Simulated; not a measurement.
# CdO: thermal expansion from first principles

Monteponite (CdO) in the cubic space group Fm3̄m, with a = 4.726 Å. Computed with PBE+D3(BJ) phonons in the quasi-harmonic approximation.

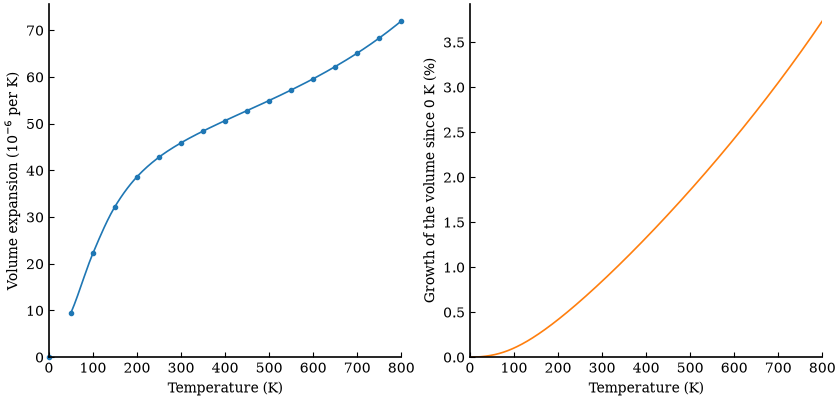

At 300 K the volume grows by 45.9 × 10⁻⁶ per kelvin, which is 15.3 × 10⁻⁶ for a length. From 0 to 800 K the volume grows by 3.74 % in all. These are quasi-harmonic values: phonons at several volumes, no other anharmonic effects.

Wall times in the study that this comes from, which may hold more runs than are used here (unnamed code, PBE+D3(BJ), CdO, 2 atoms, k-mesh 16×16×16), all on 8 threads of Arm Neoverse V1, shared host:

| run | cutoff | q-mesh | wall time |
| --- | --- | --- | --- |
| cell relaxation | 420 eV | – | 4 s |
| DFPT phonons and thermal expansion | 487.2 eV | 4×4×4 | 40 min |
